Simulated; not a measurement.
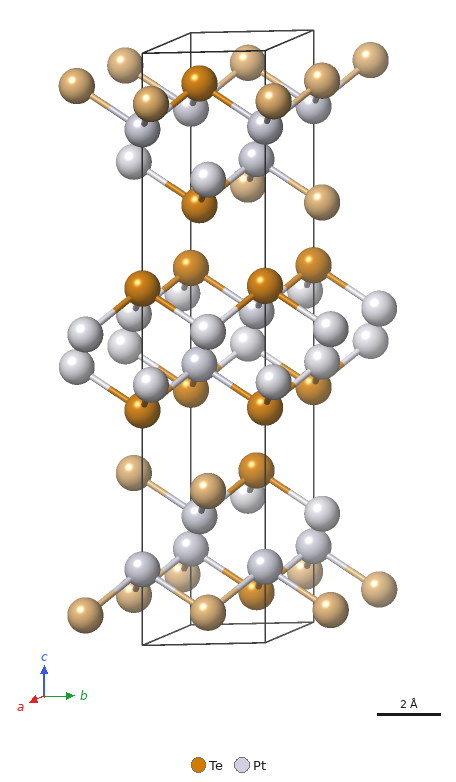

*The starting structure (ball-and-stick view of the cell 3 times as large as that of the calculation, set on its symmetry axes, seen slightly off an axis; neighbours outside the cell are drawn fainter). An atom can appear more than once, as a periodic image.*

**Geometry relaxation, with input and output: PtTe (part 1 of 2)**

The run: geometry relaxation of PtTe (R-3m, 4 atoms in the cell). Method and program: DFT revPBE + D3(BJ), scalar-relativistic, plane waves, PAW, spin-polarised.

The structure derives from an entry of the Crystallography Open Database. It belongs to a series of runs on one base structure; here: volume 21.665 Å³/atom.

## Input file
```yaml
crystal:
  lattice:
    - [1.974804236, 1.1401537571, 6.4148280974]
    - [-1.974804236, 1.1401537571, 6.4148280974]
    - [0.0, -2.2803075146, 6.4148280973]
  atoms:
    - { symbol: Te, position: [0.6028482708, 0.6028482708, 0.6028482708] }
    - { symbol: Te, position: [0.3971517293, 0.3971517293, 0.3971517293] }
    - { symbol: Pt, position: [0.8715337114, 0.8715337114, 0.8715337114], spin: 0.05 }
    - { symbol: Pt, position: [0.1284662885, 0.1284662885, 0.1284662885], spin: -0.05 }
basis:
  ecutwfc: 420
  ecutrho_ratio: 4
kpoints:
  mp_grid: { grid: [8, 8, 8] }
hamiltonian:
  xc: revpbe
  dispersion: d3bj
scf:
  occupations: { method: gaussian, width: 0.05 }
output:
  forces: true
  stress: true
  eigenvalues: true
  populations: true
magnetization:
  spin_polarized: true
relax:
  f_tol: 0.01
  max_steps: 40
  cell: { stress_tol: 0.1, fix: [volume] }
```

Run as:
```bash
dft run input.yaml --threads 4 --pin off --max-ram 8192MiB --backend cpu --events-out ev --progress --plain --runs-dir out
```

## The program's output
```
basis.fft_grid_basis auto: the FFT boxes are laid along the combinations [[1, 0, -1], [0, 1, -1], [0, 0, 1]] of the cell's own vectors, 3.950, 3.950 and 6.808 Å long. The dense box has 27×27×48 points. Along the cell's own vectors, as sized, it would have 48×48×48, 3.16 times as many. Of the 6 symmetry operations that the crystal satisfies within crystal.symmetry.tolerance (time reversal apart; of a slab, those that keep its plane) the dense box along the cell's own vectors carries 6, and the one as laid loses 4 of those. basis.fft_grid_basis: typed keeps the cell's own vectors: state it where this run's energies or levels are differenced outside the engine with another run's, or held beside a run that keeps those vectors.
Engine: dft, aarch64-unknown-linux-gnu
Pseudopotentials: kind: paw
Pseudopotential: Te, paw, valence charge 16, recommended cutoff 420 eV (normal), Te.paw
Pseudopotential: Pt, paw, valence charge 18, recommended cutoff 420 eV (normal), Pt.paw
Functional definition: revPBE
  parameter kappa = 1.245
  parameter beta = 0.06672455060314922
  exchange = pbe_x(kappa = kappa, mu = beta*pi^2/3)
  correlation = pbe_c(beta = beta)
Crystal: 4 atoms, lattice volume = 86.661 Å³
Basis set: ecut = 420 eV, 1713 PW (Γ), FFT grids on a1−a3, a2−a3, a3, exchange–correlation on 54×54×96 points (8 copies of the dense FFT grid, shifted against one another)
Bands: 41, of which v1, the nominal top of the filled ones, is band 34 counted from 1 (33 counted from 0)
Symmetry: 6 space group operations
Space group: R3m (ITA 160), of the structure as read, at distance tolerance 4.4e-5 Å
Magnetic group: BNS 166.99 (UNI 1329), of the structure as read, at distance tolerance 4.4e-5 Å
k-points: 65 of 512 (time reversal used)
Non-local potential: Te, projectors of the file, l = 0: 2, l = 1: 2, l = 2: 2, l = 3: 2
Non-local potential: Pt, projectors of the file, l = 0: 3, l = 1: 2, l = 2: 2, l = 3: 1
PAW form: soft (Blöchl's): semilocal exchange-correlation on the pseudo side does not see the compensation charge
PAW frozen core: Te, regenerated for the run's functional, and the local potential with it (the file was generated under x = pbe(κ = 0.804, μ = 0.2195149727645171), c = pbe(β = 0.06672455060314922))
PAW frozen core: Pt, regenerated for the run's functional, and the local potential with it (the file was generated under x = pbe(κ = 0.804, μ = 0.2195149727645171), c = pbe(β = 0.06672455060314922))
PAW one-centre angular grid: Te, 590 points (default); XC on 64 Gauss nodes
PAW one-centre angular grid: Pt, 590 points (default); XC on 64 Gauss nodes
Initial density: superposition of atomic densities (chi_scale 0.1, normalization cell)
Starting moments: Σ|m| = 0.1 μB on 2 of 4 sites
Starting magnetic order: antiferromagnet; an inversion exchanges its spin sublattices: spin-degenerate at every k-point
Initial wavefunctions: pseudopotential atomic-orbital guess
Functional: x = revpbe(κ = 1.245, μ = 0.2195149727645171), c = pbe(β = 0.06672455060314922)
iter 1 solved again at ethr=2.17e-3 eV; its pass at ethr=3.10e-3 eV (dr2=1.48e0 eV) is discarded
SCF iter   1: F=—  HF=-39044.131262 eV  |F-HF|=—  |Δ(HF+E_count)|=         —  Δρ=2.49e-2 (↑2.49e-2 ↓2.49e-2)  dr2=1.49e0  dr2_m=6.56e-4  M=-0.000 μB ∫|m|=0.034 μB  β_m=0.30  ethr=2.17e-3  ⟨swp⟩=1.1  Hψ=27311  notcnv=0
Mixer restart at iter 1: flushing history
preconditioner: auto → Kerker (q_TF=auto, 2.620 Å⁻¹)  [metal: Δε(μ)=0.029 eV  Ē_g=8.948 eV  σ=0.050 eV  W_gap=0.32  n_scr=28 (ndim 8)  ℏωp=22.6 eV  f_vac=0.002  D(μ)=1.90/eV (n_scr^D=16)]
spin=Collinear: Kerker preconditioning applied to the charge; magnetization (m = ρ↑ − ρ↓) channel mixes plain (no charge-response kernel on spin).
SCF iter   2: F=—  HF=-39043.970229 eV  |F-HF|=—  |Δ(HF+E_count)|=   1.61e-1  Δρ=1.78e-2 (↑1.78e-2 ↓1.78e-2)  dr2=7.65e-1  dr2_m=4.30e-4  M=-0.000 μB ∫|m|=0.027 μB  β_m=0.63  ethr=2.17e-3  ⟨swp⟩=2.0  Hψ=5938  notcnv=0
SCF iter   3: F=—  HF=-39043.875515 eV  |F-HF|=—  |Δ(HF+E_count)|=   9.47e-2  Δρ=3.38e-3 (↑3.38e-3 ↓3.38e-3)  dr2=9.43e-2  dr2_m=4.01e-5  M=0.000 μB ∫|m|=0.009 μB  β_m=0.82  ethr=1.13e-3  ⟨swp⟩=2.0  Hψ=7997  notcnv=0  defer=8
SCF iter   4: F=—  HF=-39043.860715 eV  |F-HF|=—  |Δ(HF+E_count)|=         —  Δρ=1.57e-3 (↑1.57e-3 ↓1.57e-3)  dr2=1.16e-2  dr2_m=1.76e-6  M=0.000 μB ∫|m|=0.001 μB  β_m=0.82  ethr=1.39e-4  ⟨swp⟩=2.1  Hψ=7064  notcnv=0  defer=328
Mixer restart at iter 4: flushing history
SCF iter   5: F=—  HF=-39043.860783 eV  |F-HF|=—  |Δ(HF+E_count)|=   6.85e-5  Δρ=4.37e-4 (↑4.36e-4 ↓4.37e-4)  dr2=2.40e-3  dr2_m=1.76e-7  M=0.000 μB ∫|m|=0.000 μB  β_m=0.88  ethr=1.71e-5  ⟨swp⟩=2.1  Hψ=8738  notcnv=0  defer=328
SCF iter   6: F=—  HF=-39043.860668 eV  |F-HF|=—  |Δ(HF+E_count)|=   1.15e-4  Δρ=2.34e-4 (↑2.34e-4 ↓2.34e-4)  dr2=8.88e-4  dr2_m=6.94e-9  M=0.000 μB ∫|m|=0.000 μB  β_m=0.94  ethr=3.53e-6  ⟨swp⟩=1.0  Hψ=5330  notcnv=0  defer=328
SCF iter   7: F=—  HF=-39043.860642 eV  |F-HF|=—  |Δ(HF+E_count)|=   2.59e-5  Δρ=5.41e-5 (↑5.41e-5 ↓5.41e-5)  dr2=1.67e-5  dr2_m=3.25e-9  M=-0.000 μB ∫|m|=0.000 μB  β_m=0.97  ethr=1.31e-6  ⟨swp⟩=2.0  Hψ=7100  notcnv=0  defer=328
SCF iter   8: F=—  HF=-39043.860644 eV  |F-HF|=—  |Δ(HF+E_count)|=   2.09e-6  Δρ=1.92e-5 (↑1.92e-5 ↓1.92e-5)  dr2=2.35e-6  dr2_m=1.49e-10  M=-0.000 μB ∫|m|=0.000 μB  β_m=0.98  ethr=2.46e-8  ⟨swp⟩=2.0  Hψ=7187  notcnv=0  defer=328
SCF iter   9: F=—  HF=-39043.860645 eV  |F-HF|=—  |Δ(HF+E_count)|=   8.21e-7  Δρ=1.01e-5 (↑1.01e-5 ↓1.01e-5)  dr2=5.91e-7  dr2_m=9.07e-13  M=0.000 μB ∫|m|=0.000 μB  β_m=0.98  ethr=3.45e-9  ⟨swp⟩=2.2  Hψ=8336  notcnv=0  defer=328
SCF iter  10: F=—  HF=-39043.860646 eV  |F-HF|=—  |Δ(HF+E_count)|=   1.90e-7  Δρ=3.23e-6 (↑3.23e-6 ↓3.23e-6)  dr2=5.54e-8  dr2_m=9.80e-12  M=0.000 μB ∫|m|=0.000 μB  β_m=0.99  ethr=8.69e-10  ⟨swp⟩=3.0  Hψ=9182  notcnv=0  defer=328
SCF iter  11: F=-39043.860646 eV  HF=-39043.860646 eV  |F-HF|=6.37e-9  |Δ(HF+E_count)|=   4.37e-8  Δρ=1.92e-6 (↑1.91e-6 ↓1.92e-6)  dr2=1.68e-8  dr2_m=2.55e-13  M=-0.000 μB ∫|m|=0.000 μB  ethr=8.14e-11  ⟨swp⟩=7.6  Hψ=22363  notcnv=0
WARN: the starting moments were not kept: the SCF closed with an absolute magnetisation of 8.9e-7 μB, where they sum to 0.1 μB in size (2 sites). That is at most 0.1 of that sum. Measured as dr2_m measures the in/out step, that magnetisation stands 5.2e-14 eV from none, at or under the dr2_threshold of 1.0e-7 eV: it is no larger than a step whose dr2_m would equal this threshold. The system may hold no moment; this SCF shows only that its start led to no more than that. To try another start: raise the starting moments (crystal.atoms[].spin, magnetization.per_species, magnetization.initial_magnetization, or on a non-collinear deck that types none of these the spinor_matrix: blocks that start its atoms; where the total moment is fixed, keep their sum and leave initial_magnetization as it is; typed ones take the place of any that the run laid by itself, positive ones on a crystal's lanthanoids without a Hubbard term where scf.initial_density.shell_occupations: [] is typed) or, if the notice of its spin-set hold's release reads "site moments contracting" or "site moments show no strong build", lengthen the hold (scf.mixing.spin_hold: { on: { confirm: 4 } }). Each may lead to a state that holds a moment. A second SCF, from the converged charge density, with the starting moments and any scf.initial_density.shell_occupations laid on it anew, would have followed, and was not run: the deck does not ask for one (magnetization.retry_lost_moments is false, the default). To let it run, set magnetization.retry_lost_moments: true and run the deck again, where that key's refused combinations let it; where memory then withholds it, that run's warning says so.
SCF 1 converged in 11 iterations: F = -39043.860646 eV  dr2 = 1.68e-8
  greatest PAW one-centre occupation: 1.000 electrons in one spin orbital (limit 2), on the Pt atom at site 3 (counted from 0), in its partial waves of l = 0
relax step   1: F+E_penalty+E_count = -39043.86064554 eV  Δ(F+E_penalty+E_count) = +0.000e0 eV  max|allowed force component| = 2.575e-2 eV/Å  Δτ_max = 0.0000 Å  P = -0.094 GPa  Ω = 86.661 Å³  fix = [volume]  reactions: volume -0.094 GPa  (11 SCF iters, dr2 threshold 1.00e-7 eV, accepted)
Initial density: handed on by an earlier stage of this run
Starting moments: Σ|m| = 0.1 μB on 2 of 4 sites; this step starts from the density that it was given
Initial wavefunctions: those handed on with the density
iter 1 solved again at ethr=4.86e-7 eV; its pass at ethr=3.10e-3 eV (dr2=3.30e-4 eV) is discarded
SCF iter   1: F=—  HF=-39043.859795 eV  |F-HF|=—  |Δ(HF+E_count)|=         —  Δρ=3.71e-4 (↑3.71e-4 ↓3.71e-4)  dr2=3.37e-4  dr2_m=1.04e-7  M=0.000 μB ∫|m|=0.000 μB  β_m=0.65  ethr=4.86e-7  ⟨swp⟩=3.6  Hψ=26016  notcnv=0
preconditioner: auto → Kerker (q_TF=auto, 2.066 Å⁻¹)  [metal: Δε(μ)=0.012 eV  Ē_g=8.919 eV  σ=0.050 eV  W_gap=0.14  n_scr=16 (ndim 8)  ℏωp=22.6 eV  f_vac=0.008  D(μ)=2.07/eV (n_scr^D=16)]
spin=Collinear: Kerker preconditioning applied to the charge; magnetization (m = ρ↑ − ρ↓) channel mixes plain (no charge-response kernel on spin).
SCF iter   2: F=—  HF=-39043.859756 eV  |F-HF|=—  |Δ(HF+E_count)|=   3.97e-5  Δρ=1.51e-4 (↑1.51e-4 ↓1.51e-4)  dr2=4.43e-5  dr2_m=1.63e-8  M=0.000 μB ∫|m|=0.000 μB  β_m=0.65  ethr=4.86e-7  ⟨swp⟩=2.0  Hψ=5737  notcnv=0
SCF iter   3: F=—  HF=-39043.859764 eV  |F-HF|=—  |Δ(HF+E_count)|=   8.32e-6  Δρ=3.20e-5 (↑3.20e-5 ↓3.20e-5)  dr2=3.86e-6  dr2_m=3.04e-10  M=-0.000 μB ∫|m|=0.000 μB  β_m=0.81  ethr=6.51e-8  ⟨swp⟩=2.0  Hψ=6918  notcnv=0
SCF iter   4: F=—  HF=-39043.859767 eV  |F-HF|=—  |Δ(HF+E_count)|=   3.35e-6  Δρ=1.03e-5 (↑1.03e-5 ↓1.03e-5)  dr2=6.14e-7  dr2_m=6.26e-12  M=0.000 μB ∫|m|=0.000 μB  β_m=0.91  ethr=5.67e-9  ⟨swp⟩=2.0  Hψ=7124  notcnv=0
SCF iter   5: F=—  HF=-39043.859767 eV  |F-HF|=—  |Δ(HF+E_count)|=   1.22e-7  Δρ=1.97e-6 (↑1.97e-6 ↓1.97e-6)  dr2=1.29e-8  dr2_m=4.45e-14  M=0.000 μB ∫|m|=0.000 μB  β_m=0.91  ethr=9.03e-10  ⟨swp⟩=2.0  Hψ=7384  notcnv=0
SCF iter   6: F=—  HF=-39043.859767 eV  |F-HF|=—  |Δ(HF+E_count)|=   1.94e-8  Δρ=1.04e-6 (↑1.04e-6 ↓1.04e-6)  dr2=5.57e-9  dr2_m=9.25e-15  M=-0.000 μB ∫|m|=0.000 μB  β_m=0.95  ethr=1.89e-11  ⟨swp⟩=2.0  Hψ=8754  notcnv=0
SCF iter   7: F=-39043.859767 eV  HF=-39043.859767 eV  |F-HF|=4.10e-9  |Δ(HF+E_count)|=   1.52e-8  Δρ=7.32e-7 (↑7.32e-7 ↓7.32e-7)  dr2=4.75e-9  dr2_m=1.08e-15  M=-0.000 μB ∫|m|=0.000 μB  ethr=8.19e-12  ⟨swp⟩=2.4  Hψ=18094  notcnv=0
the starting moments were not kept: the SCF closed with an absolute magnetisation of 3.8e-8 μB, where they sum to 0.1 μB in size (2 sites). That is at most 0.1 of that sum. Measured as dr2_m measures the in/out step, that magnetisation stands 7.8e-17 eV from none, at or under the dr2_threshold of 4.1e-8 eV: it is no larger than a step whose dr2_m would equal this threshold.
SCF 2 converged in 7 iterations: F = -39043.859767 eV  dr2 = 4.75e-9
relax step   2: F+E_penalty+E_count = -39043.85976749 eV  Δ(F+E_penalty+E_count) = +8.781e-4 eV  max|allowed force component| = 9.294e-2 eV/Å  Δτ_max = 0.0110 Å  P = +0.364 GPa  Ω = 86.661 Å³  energy of the carried Pulay correction = +6.832e-16 eV  fix = [volume]  (7 SCF iters, dr2 threshold 4.14e-8 eV, rejected (line search))
iter 1 solved again at ethr=3.15e-7 eV; its pass at ethr=3.10e-3 eV (dr2=2.14e-4 eV) is discarded
```

Cost: the run behind this (4 atoms in its input) took 51 s on 4 threads of Arm Neoverse V1, with a peak memory of 0.65 GiB. The host was shared, and the program was a development build.
